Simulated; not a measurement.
## Run report: MoW15S32 (charge +1), single-point calculation (part 1 of 2)

- system: MoW15S32 (defect cell, 48 atoms in the cell, total charge +1)
- method: DFT PBE, scalar-relativistic, plane waves, PAW, spin-polarised

The structure derives from a Materials Project entry. Figures and captions count atoms from 1; the log counts them from 0 in places.

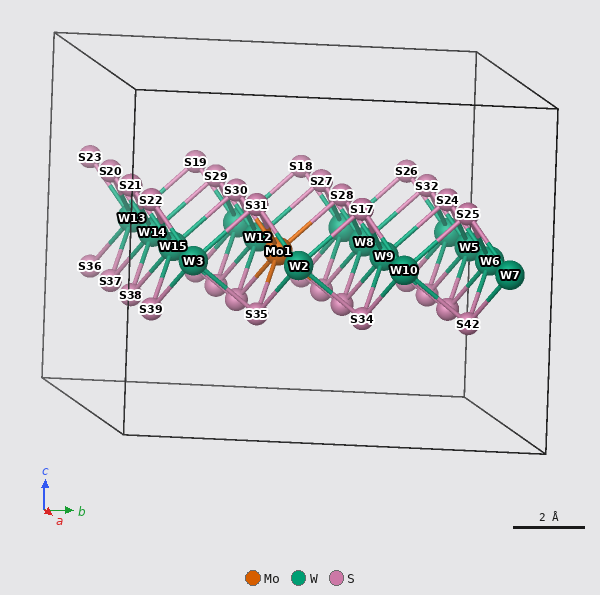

**Figure 1.** The structure (ball-and-stick view of the cell of the calculation, with the vacuum cut short, seen slightly off an axis; atoms are numbered from 1 in the order of the input). An atom can appear more than once, as a periodic image. Near neighbours in the periodic cell (some may lie outside the picture): Mo has 6 S at 2.42 Å; W has 6 S at 2.41 to 2.42 Å; S has 3 W at 2.41 to 2.42 Å; S has 1 Mo at 2.42 Å and 2 W at 2.41 Å.

## Input file
```yaml
crystal:
  lattice:
    - [6.367032, 11.028024, 0.0]
    - [12.734065, 0.0, 0.0]
    - [1.591758, 2.757006, -16.950578]
  atoms:
    - { symbol: Mo, position: [0.6664674991, 0.4167339671, 3.84611e-05], spin: 0.2 }
    - { symbol: W, position: [0.9164875639, 0.4164392432, 4.19042e-05] }
    - { symbol: W, position: [0.9165679386, 0.1670824414, 2.9029e-05] }
    - { symbol: W, position: [0.1664578584, 0.9167785889, 7.60314e-05] }
    - { symbol: W, position: [0.4164438327, 0.916942066, 3.54915e-05] }
    - { symbol: W, position: [0.6665231274, 0.9167749255, 5.28213e-05] }
    - { symbol: W, position: [0.9164701948, 0.9168360831, 0.0001052858] }
    - { symbol: W, position: [0.4168481438, 0.6667172454, 6.62858e-05] }
    - { symbol: W, position: [0.6662147217, 0.6668657206, -1.7355e-06] }
    - { symbol: W, position: [0.9164885084, 0.6665993216, -6.415e-07] }
    - { symbol: W, position: [0.1665318302, 0.4167747298, -2.6676e-06] }
    - { symbol: W, position: [0.4168526823, 0.4162900109, 0.0001259682] }
    - { symbol: W, position: [0.1666591799, 0.1666843339, -6.24227e-05] }
    - { symbol: W, position: [0.4164887227, 0.1666752204, 1.1676e-05] }
    - { symbol: W, position: [0.6662242562, 0.1670244697, 9.55552e-05] }
    - { symbol: W, position: [0.1667362055, 0.6665483376, 5.75047e-05] }
    - { symbol: S, position: [0.8098772652, 0.5833227327, 0.0925275538] }
    - { symbol: S, position: [0.059972047, 0.583399504, 0.092615243] }
    - { symbol: S, position: [0.0601160704, 0.3333371574, 0.0925424818] }
    - { symbol: S, position: [0.3099774425, 0.0835124939, 0.0926490731] }
    - { symbol: S, position: [0.5599415669, 0.0834160721, 0.0926195557] }
    - { symbol: S, position: [0.8099834838, 0.0837442845, 0.0925236422] }
    - { symbol: S, position: [0.060168137, 0.0834650352, 0.0926297144] }
    - { symbol: S, position: [0.5598896801, 0.8335748089, 0.0926274048] }
    - { symbol: S, position: [0.8101300435, 0.8333029889, 0.092577242] }
    - { symbol: S, position: [0.0600385591, 0.8333632181, 0.092620783] }
    - { symbol: S, position: [0.3103854872, 0.5831998998, 0.0925859662] }
    - { symbol: S, position: [0.5600991049, 0.5835640674, 0.0924683577], spin: 0.2 }
    - { symbol: S, position: [0.3099775205, 0.3332618586, 0.0926284928] }
    - { symbol: S, position: [0.5600550054, 0.3332807133, 0.0925978196], spin: 0.2 }
    - { symbol: S, position: [0.8102793066, 0.3333283998, 0.0924276951], spin: 0.2 }
    - { symbol: S, position: [0.3100989745, 0.8334464516, 0.0926342046] }
    - { symbol: S, position: [0.6062588669, 0.5835869488, 0.9076142966], spin: 0.2 }
    - { symbol: S, position: [0.8561487369, 0.583255292, 0.9075376173] }
    - { symbol: S, position: [0.8563471221, 0.3333984248, 0.9075379626], spin: 0.2 }
    - { symbol: S, position: [0.1064193852, 0.0834547224, 0.907467671] }
    - { symbol: S, position: [0.3563972971, 0.083431214, 0.9073140717] }
    - { symbol: S, position: [0.606319367, 0.0834358944, 0.9074669815] }
    - { symbol: S, position: [0.8562223314, 0.0836640624, 0.9076028813] }
    - { symbol: S, position: [0.3563343521, 0.8334351825, 0.90750623] }
    - { symbol: S, position: [0.6061978402, 0.8336200008, 0.9074227074] }
    - { symbol: S, position: [0.8564075618, 0.8333871803, 0.9074870983] }
    - { symbol: S, position: [0.1063064746, 0.5834699478, 0.9074079929] }
    - { symbol: S, position: [0.3566953586, 0.5831341282, 0.9075834617] }
    - { symbol: S, position: [0.1062970858, 0.3335108005, 0.9074183276] }
    - { symbol: S, position: [0.3563480903, 0.3333104529, 0.9074481996] }
    - { symbol: S, position: [0.6062331034, 0.3332837878, 0.9076256996], spin: 0.2 }
    - { symbol: S, position: [0.1063006805, 0.8333795353, 0.9075325379] }
magnetization:
  spin_polarized: true
total_charge: 1
basis:
  ecutwfc: 420
  fft_grid_basis: typed
kpoints:
  mp_grid: { grid: [1, 1, 1] }
hamiltonian:
  xc: pbe
  pseudopotentials: { kind: paw }
scf:
  occupations: { method: gaussian, width: 0.05 }
output:
  forces: true
  stress: false
  eigenvalues: true
  bader: true
  write_density: true
  volumetric_format: npy
  populations: true
```

Hardware: 4 threads of Arm Neoverse N1, 98 GiB of memory available, shared host.

Command:
```bash
dft run input.yaml --threads 4 --pin off --max-ram 10240MiB --backend cpu --events-out ev --progress --plain --runs-dir out
```

## The program's output
```
Engine: dft, aarch64-unknown-linux-gnu
Pseudopotentials: kind: paw
Pseudopotential: Mo, paw, valence charge 14, recommended cutoff 420 eV (normal), Mo.paw
Pseudopotential: W, paw, valence charge 14, recommended cutoff 420 eV (normal), W.paw
Pseudopotential: S, paw, valence charge 6, recommended cutoff 420 eV (normal), S.paw
Functional definition: PBE
  parameter kappa = 0.804
  parameter beta = 0.06672455060314922
  exchange = pbe_x(kappa = kappa, mu = beta*pi^2/3)
  correlation = pbe_c(beta = beta)
Crystal: 48 atoms, lattice volume = 2380.396 Å³
Basis set: ecut = 420 eV, 46563 PW (Γ), exchange–correlation on 180×180×240 points (8 copies of the dense FFT grid, shifted against one another)
Bands: 257, of which v1, the nominal top of the filled ones, is band 208 counted from 1 (207 counted from 0)
Symmetry: 1 space group operations
Space group: P1 (ITA 1), of the structure as read, at distance tolerance 1.3e-4 Å
Magnetic group: BNS 1.1 (UNI 1), of the structure as read, at distance tolerance 1.3e-4 Å
k-points: 1
Non-local potential: Mo, projectors of the file, l = 0: 3, l = 1: 2, l = 2: 2, l = 3: 1
Non-local potential: W, projectors of the file, l = 0: 3, l = 1: 2, l = 2: 2, l = 3: 1
Non-local potential: S, projectors of the file, l = 0: 2, l = 1: 2, l = 2: 2
PAW form: soft (Blöchl's): semilocal exchange-correlation on the pseudo side does not see the compensation charge
PAW one-centre angular grid: Mo, 590 points (default); XC on 64 Gauss nodes
PAW one-centre angular grid: W, 590 points (default); XC on 64 Gauss nodes
PAW one-centre angular grid: S, 110 points (default); XC on 64 Gauss nodes
Initial density: superposition of atomic densities (neutral atoms scaled as one to the charged cell's electrons: chi_scale 0, normalization atom)
Starting moments: Σ|m| = 1.4 μB on 7 of 48 sites
Initial wavefunctions: pseudopotential atomic-orbital guess
Functional: x = pbe(κ = 0.804, μ = 0.2195149727645171), c = pbe(β = 0.06672455060314922)
SCF iter   1: F=—  HF=-189640.232502 eV  |F-HF|=—  |Δ(HF+E_count)|=         —  Δρ=1.38e-2 (↑1.38e-2 ↓1.37e-2)  dr2=2.79e1  dr2_m=4.44e-2  M=0.149 μB ∫|m|=0.212 μB  β_m=0.30  ethr=3.10e-3  ⟨swp⟩=8.0  Hψ=2416  notcnv=0
Mixer restart at iter 1: flushing history
preconditioner: auto → LDOS  [metal: Δε(μ)=0.013 eV  Ē_g=8.508 eV  σ=0.050 eV  W_gap=0.15  n_scr=334 (ndim 8)  ℏωp=12.9 eV  f_vac=0.599  D(μ)=22.17/eV (n_scr^D=94)]
spin=Collinear: LDOS preconditioning applied to the charge; magnetization (m = ρ↑ − ρ↓) channel mixes plain (no charge-response kernel on spin).
SCF iter   2: F=—  HF=-189635.990309 eV  |F-HF|=—  |Δ(HF+E_count)|=    4.24e0  Δρ=8.18e-3 (↑8.18e-3 ↓8.06e-3)  dr2=8.50e0  dr2_m=2.30e-2  M=0.129 μB ∫|m|=0.184 μB  β_m=0.44  ethr=3.10e-3  ⟨swp⟩=3.0  Hψ=848  notcnv=0  defer=62
SCF iter   3: F=—  HF=-189635.278200 eV  |F-HF|=—  |Δ(HF+E_count)|=   7.12e-1  Δρ=3.15e-3 (↑3.15e-3 ↓3.03e-3)  dr2=1.05e0  dr2_m=3.61e-3  M=0.089 μB ∫|m|=0.121 μB  β_m=0.60  ethr=2.05e-3  ⟨swp⟩=2.0  Hψ=774  notcnv=0  defer=62
SCF iter   4: F=—  HF=-189635.260571 eV  |F-HF|=—  |Δ(HF+E_count)|=   1.76e-2  Δρ=9.03e-4 (↑9.03e-4 ↓8.78e-4)  dr2=2.13e-1  dr2_m=5.58e-5  M=0.063 μB ∫|m|=0.086 μB  β_m=0.64  ethr=2.53e-4  ⟨swp⟩=3.0  Hψ=834  notcnv=0  defer=62
SCF iter   5: F=—  HF=-189635.240846 eV  |F-HF|=—  |Δ(HF+E_count)|=   1.97e-2  Δρ=4.80e-4 (↑4.65e-4 ↓4.80e-4)  dr2=4.02e-2  dr2_m=1.55e-5  M=0.052 μB ∫|m|=0.070 μB  β_m=0.82  ethr=5.13e-5  ⟨swp⟩=2.0  Hψ=654  notcnv=0  defer=62
SCF iter   6: F=—  HF=-189635.243556 eV  |F-HF|=—  |Δ(HF+E_count)|=   2.71e-3  Δρ=1.45e-4 (↑1.39e-4 ↓1.45e-4)  dr2=3.76e-3  dr2_m=3.79e-6  M=0.041 μB ∫|m|=0.051 μB  β_m=0.75  ethr=9.69e-6  ⟨swp⟩=2.0  Hψ=846  notcnv=0  defer=62
SCF iter   7: F=—  HF=-189635.243385 eV  |F-HF|=—  |Δ(HF+E_count)|=   1.71e-4  Δρ=6.74e-5 (↑6.39e-5 ↓6.74e-5)  dr2=8.84e-4  dr2_m=1.68e-6  M=0.037 μB ∫|m|=0.046 μB  β_m=0.73  ethr=9.06e-7  ⟨swp⟩=2.0  Hψ=808  notcnv=0  defer=62
SCF iter   8: F=—  HF=-189635.243409 eV  |F-HF|=—  |Δ(HF+E_count)|=   2.39e-5  Δρ=3.47e-5 (↑3.24e-5 ↓3.47e-5)  dr2=2.35e-4  dr2_m=9.03e-7  M=0.031 μB ∫|m|=0.039 μB  β_m=0.66  ethr=2.13e-7  ⟨swp⟩=3.0  Hψ=790  notcnv=0  defer=62
SCF iter   9: F=—  HF=-189635.243423 eV  |F-HF|=—  |Δ(HF+E_count)|=   1.41e-5  Δρ=1.86e-5 (↑1.69e-5 ↓1.86e-5)  dr2=7.62e-5  dr2_m=6.52e-7  M=0.027 μB ∫|m|=0.034 μB  β_m=0.66  ethr=5.66e-8  ⟨swp⟩=2.0  Hψ=764  notcnv=0  defer=62
SCF iter  10: F=—  HF=-189635.243429 eV  |F-HF|=—  |Δ(HF+E_count)|=   6.78e-6  Δρ=8.92e-6 (↑8.87e-6 ↓8.92e-6)  dr2=1.09e-5  dr2_m=4.45e-7  M=0.023 μB ∫|m|=0.029 μB  β_m=0.73  ethr=1.84e-8  ⟨swp⟩=2.0  Hψ=785  notcnv=0  defer=62
SCF iter  11: F=—  HF=-189635.243436 eV  |F-HF|=—  |Δ(HF+E_count)|=   6.29e-6  Δρ=6.25e-6 (↑6.25e-6 ↓5.37e-6)  dr2=4.10e-6  dr2_m=2.96e-7  M=0.019 μB ∫|m|=0.023 μB  β_m=0.69  ethr=2.62e-9  ⟨swp⟩=2.0  Hψ=800  notcnv=0  defer=62
SCF iter  12: F=—  HF=-189635.243438 eV  |F-HF|=—  |Δ(HF+E_count)|=   1.99e-6  Δρ=3.69e-6 (↑3.69e-6 ↓3.21e-6)  dr2=5.51e-7  dr2_m=1.95e-7  M=0.015 μB ∫|m|=0.019 μB  β_m=0.80  ethr=9.89e-10  ⟨swp⟩=2.0  Hψ=784  notcnv=0  defer=62
SCF iter  13: F=—  HF=-189635.243439 eV  |F-HF|=—  |Δ(HF+E_count)|=   1.30e-6  Δρ=2.51e-6 (↑2.51e-6 ↓2.38e-6)  dr2=2.51e-7  dr2_m=1.10e-7  M=0.011 μB ∫|m|=0.014 μB  β_m=0.86  ethr=1.33e-10  ⟨swp⟩=3.0  Hψ=1085  notcnv=0  defer=62
SCF iter  14: F=—  HF=-189635.243439 eV  |F-HF|=—  |Δ(HF+E_count)|=   2.64e-7  Δρ=1.92e-6 (↑1.90e-6 ↓1.92e-6)  dr2=1.04e-7  dr2_m=6.87e-8  M=0.009 μB ∫|m|=0.011 μB  β_m=0.93  ethr=6.05e-11  ⟨swp⟩=2.0  Hψ=889  notcnv=0  defer=62
SCF iter  15: F=—  HF=-189635.243440 eV  |F-HF|=—  |Δ(HF+E_count)|=   3.59e-7  Δρ=1.42e-6 (↑1.33e-6 ↓1.42e-6)  dr2=9.40e-8  dr2_m=3.16e-8  M=0.006 μB ∫|m|=0.008 μB  β_m=0.94  ethr=2.51e-11  ⟨swp⟩=3.0  Hψ=1060  notcnv=0  defer=62
SCF iter  16: F=—  HF=-189635.243440 eV  |F-HF|=—  |Δ(HF+E_count)|=   9.34e-8  Δρ=9.25e-7 (↑8.14e-7 ↓9.25e-7)  dr2=5.96e-8  dr2_m=9.79e-9  M=0.003 μB ∫|m|=0.004 μB  β_m=0.81  ethr=2.26e-11  ⟨swp⟩=3.0  Hψ=1040  notcnv=0  defer=62
SCF iter  17: F=—  HF=-189635.243440 eV  |F-HF|=—  |Δ(HF+E_count)|=   1.07e-7  Δρ=4.41e-7 (↑3.78e-7 ↓4.41e-7)  dr2=2.70e-8  dr2_m=9.69e-10  M=0.001 μB ∫|m|=0.001 μB  β_m=0.67  ethr=1.44e-11  ⟨swp⟩=3.0  Hψ=1124  notcnv=0  defer=62
SCF iter  18: F=-189635.243440 eV  HF=-189635.243440 eV  |F-HF|=9.98e-9  |Δ(HF+E_count)|=   2.77e-8  Δρ=1.63e-7 (↑1.40e-7 ↓1.63e-7)  dr2=4.34e-9  dr2_m=1.03e-10  M=0.000 μB ∫|m|=0.000 μB  ethr=6.51e-12  ⟨swp⟩=11.0  Hψ=2576  notcnv=0
SCF 1 converged in 18 iterations: F = -189635.243440 eV  dr2 = 4.34e-9
  greatest PAW one-centre occupation: 1.000 electrons in one spin orbital (limit 2), on the W atom at site 11 (counted from 0), in its partial waves of l = 0
```

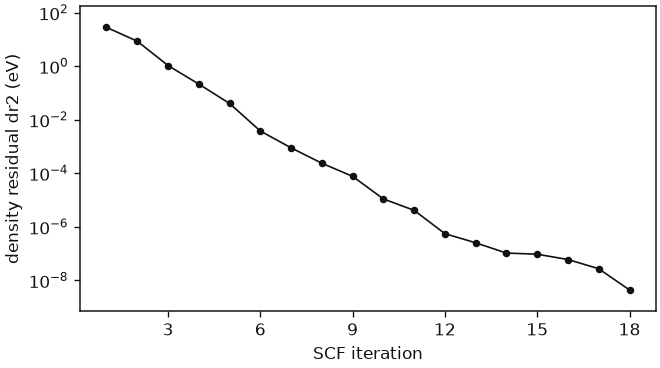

**Figure 2.** Convergence of the self-consistent field: density residual dr2 against the SCF iteration. The residual falls at every step.

```
iteration 18: the least curvature of the free energy that was read at this close is 0.159 (0.276 in the run's own bands): not negative
WARN: the starting moments were not kept: the SCF closed with an absolute magnetisation of 4.3e-4 μB, where they sum to 1.4 μB in size (7 sites). That is at most 0.1 of that sum. Measured as dr2_m measures the in/out step, that magnetisation stands 2.7e-9 eV from none, at or under the dr2_threshold of 1.0e-7 eV: it is no larger than a step whose dr2_m would equal this threshold. The system may hold no moment; this SCF shows only that its start led to no more than that. To try another start: raise the starting moments (crystal.atoms[].spin, magnetization.per_species, magnetization.initial_magnetization, or on a non-collinear deck that types none of these the spinor_matrix: blocks that start its atoms; where the total moment is fixed, keep their sum and leave initial_magnetization as it is; typed ones take the place of any that the run laid by itself, positive ones on a crystal's lanthanoids without a Hubbard term where scf.initial_density.shell_occupations: [] is typed) or, if the notice of its spin-set hold's release reads "site moments contracting" or "site moments show no strong build", lengthen the hold (scf.mixing.spin_hold: { on: { confirm: 4 } }). Each may lead to a state that holds a moment. A second SCF, from the converged charge density, with the starting moments and any scf.initial_density.shell_occupations laid on it anew, would have followed, and was not run: the deck does not ask for one (magnetization.retry_lost_moments is false, the default). To let it run, set magnetization.retry_lost_moments: true and run the deck again, where that key's refused combinations let it; where memory then withholds it, that run's warning says so.
SCF converged after 18 iterations
Magnetization: 0.0003 μB (207.5002 up, 207.4998 down)
Absolute magnetization: 0.0004 μB (∫|ρ↑−ρ↓|, with the PAW one-centre terms)
Spin contamination: 0.0000 ħ² per cell (⟨S²⟩ above its minimum at these occupations)
Per-site moments (μB) at R_I (Å): [(1.410808988567604e-5, 0.9965896476398728), (1.0960187976104536e-5, 0.9945113410521639), (1.0960547970542047e-5, 0.9946505069970287), (1.1603131468443471e-5, 0.9968514927154786), (1.0933582056823665e-5, 0.9967313696478224), (1.1549753946369628e-5, 0.9967808582144339), (1.1673154708517078e-5, 0.9967423985872043), (1.0975764732173847e-5, 0.9950309356946524), (1.0974530335538768e-5, 0.9948767244264682), (1.1662175009194936e-5, 0.996851448955287), (1.1567506997760523e-5, 0.996831858499736), (1.0960452946112227e-5, 0.995144718762492), (1.0930848245982278e-5, 0.9961534107516953), (1.0971737873580718e-5, 0.9966642629643406), (1.0973237985986401e-5, 0.9950200355086324), (1.1668704840000094e-5, 0.9970505869004574), (9.013911146432466e-7, 0.9970025516805658), (8.920142588643757e-7, 0.9969565389704798), (7.478101744163784e-7, 0.9968707943837334), (9.466533017014887e-7, 0.9966642629643406), (7.584811011967893e-7, 0.9967808582144339), (9.062590075107701e-7, 0.9969312507144373), (7.473231740556461e-7, 0.996878654906019), (7.56541896963664e-7, 0.9967313696478224), (8.930419310407002e-7, 0.9967457931102157), (8.939520341705422e-7, 0.9967423985872043), (9.036611431671249e-7, 0.9970923195478362), (9.306371008556838e-7, 0.9950309356946524), (7.563456035959077e-7, 0.9968196143247775), (9.366138832376487e-7, 0.9951567613752749), (9.54421351898662e-7, 0.9945113410521639), (7.488740757838751e-7, 0.9970915361976866), (9.38906773325113e-7, 0.9948767244264682), (9.100103029518049e-7, 0.996851448955287), (9.368979293468384e-7, 0.9953128146424162), (7.671134330185956e-7, 0.9961534107516953), (9.482127469056353e-7, 0.9968347523957227), (7.499063465803959e-7, 0.9968652724229146), (8.96177102117594e-7, 0.9969369244549674), (7.634954224501036e-7, 0.9969829030317223), (7.624107529734767e-7, 0.9968502614522201), (8.81782881828158e-7, 0.9970416395245104), (8.85404996192511e-7, 0.9969933276749693), (9.061261325289486e-7, 0.9970505869004574), (7.531064407439055e-7, 0.9968442782178785), (7.558953523448171e-7, 0.9967454269426653), (9.443635015536112e-7, 0.9950200355086324), (8.897101174837476e-7, 0.9968514927154786)]
Free energy (F): -189635.243440 eV
Harris-Foulkes:  -189635.243440 eV  (|F-HF|=9.98e-9)
Internal energy: -189635.215230 eV  (E = F + TS)
E sigma→0 (E₀):  -189635.229335 eV
Entropy (-TS):   -0.028209 eV (-0.588 meV/atom)
Fermi energy:    -0.320930 eV
--- Per-component energies (eV) ---
  E_band       = -7656.166436
  E_kinetic    = 10619.966868
  E_local      = -197934.498372  (includes V_loc(G=0)·N_el)
  E_nonlocal   = 1057.695448
  E_hartree    = 93693.790558
  E_xc         = -7294.854582
  E_vxc        = -6609.040582  (∫ρ·V_xc dr)
  E_paw        = -150846.662256  (= ΣΔE_a)
  E_vpaw       = -2177.864853  (= ΣTr[D̂ρ^β])
  E_aug_tail   = -0.000858  (compensation charges beyond the density's cutoff)
  E_ewald      = 61069.347963
  E_smearing   = -0.028209  (= −TS)
  E_closure    = -0.000000  (closes the sum)
  E_deformation_potential = 6.364009  (in the stress; not in F)
  Σ components = -189635.243440   (vs F -189635.243440, Δ=0.00e0)
```

Timing: the run behind this (48 atoms in its input) took 9.4 min of wall time on 4 threads of Arm Neoverse N1. The machine was shared, so the time is rough. The program was a development build.
